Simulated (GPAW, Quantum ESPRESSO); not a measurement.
IrO2 (P4_2/mnm), O K edge of atom 3, with 1 Ir at 1.96 Å and 2 Ir at 2.00 Å (distorted trigonal planar, site symmetry m2m). Method: Quantum ESPRESSO XSpectra, LDA, excited-electron core hole (neutral cell), 12-atom cell with 5.5 Å between holes, 7×7×7 k points, dipole transitions, Lorentzian half width 0.3 eV up to 4 eV, rising linearly to 2.5 eV at 25 eV, without spin-orbit coupling.

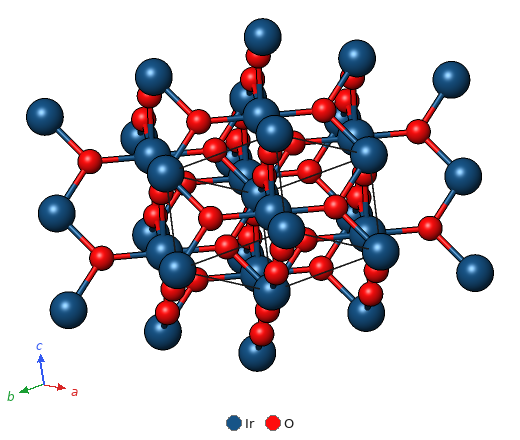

The structure (iridium blue, oxygen red). 2×2×2 cells are drawn. Some periodic images of atoms are drawn too.

```
Ir O
1.0
     4.50510    0.00000    0.00000
     0.00000    4.50510    0.00000
     0.00000    0.00000    3.15860
Ir O
2 4
Direct
  0.50000 0.50000 0.50000
  0.00000 0.00000 0.00000
  0.80770 0.19230 0.50000
  0.69230 0.69230 0.00000
  0.19230 0.80770 0.50000
  0.30770 0.30770 0.00000
```

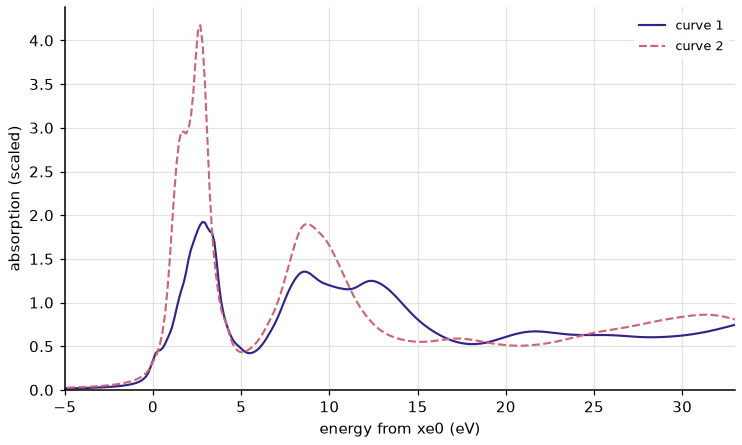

Energy from the energy zero of the input (xe0, at the border of filled and empty states); a common scale on which the isotropic spectrum has a mean of 1 over the first 20 eV.

The curves are for the electric vector along different Cartesian axes of the cell as given, averaged over the symmetry-equivalent atoms. Which is which?

Curve 1: along x (⊥ c) (the other in-plane axis gives the same curve within 3 %), main maxima 2.8 eV (1.92), 8.6 eV (1.35) and 12.4 eV (1.25). Curve 2: along z (c), main maxima 2.7 eV (4.18) and 8.7 eV (1.90). A K edge sees empty p states; the first features are O p mixed into the empty d states of the Ir neighbours, and the broad ones above probably into the cations' higher empty bands. Each direction probes the empty orbitals that point along it. The unit cell's mesh shows no gap over 0.35 eV. That is right for a metallic compound; for a small-gap or correlated insulator it would be the fault of the functional or of the assumed magnetic order, and the hole would be screened too well. The holes are only 5.5 Å apart, so the shape is probably not converged with cell size; no larger cell was run here.

Measured cost of the runs behind these results (LDA, IrO2, cutoff 50 Ry), on shared hosts:

| program | run | atoms | k-mesh | core hole | hardware | wall time |
| --- | --- | --- | --- | --- | --- | --- |
| Quantum ESPRESSO's pw.x | SCF | 6 | 6×6×8 | – | 4 MPI ranks of Intel Xeon 6975P-C (Granite Rapids) | 18 s |
| Quantum ESPRESSO's pw.x | SCF | 12 | 6×6×6 | XCH | 4 MPI ranks of Intel Xeon 6975P-C (Granite Rapids) | 65 s |
| Quantum ESPRESSO's xspectra.x | a stored spectrum broadened anew | 12 | 7×7×7 | XCH | 1 thread of Intel Xeon 6975P-C (Granite Rapids) | 7 s |

Each time is that of one step. Some steps read the files of earlier runs, which need not all be listed here.

[Banner, clock and machine lines of the logs are left out without a mark of their own.]

[Logs are printed without paths, hosts, clocks, repeated set-up lines and the standing remarks that a program may print on its own settings, such as how far it seeks lower states.]

[Hosts, paths, dates, database ids (printed as entryN), source tags and the programs' standing remarks are cut or masked in the printed files.]

[Lists of maxima count a maximum above −3 eV only where it reaches 4 % of the highest in the window and stands out from its surroundings by 2 % of it (1.5 % where it reaches 55 %); shoulders and weaker maxima are passed over, and of the rest the first, up to two pre-edge ones and the few strongest are named.]

[This study's Quantum ESPRESSO runs used version 7.5.]
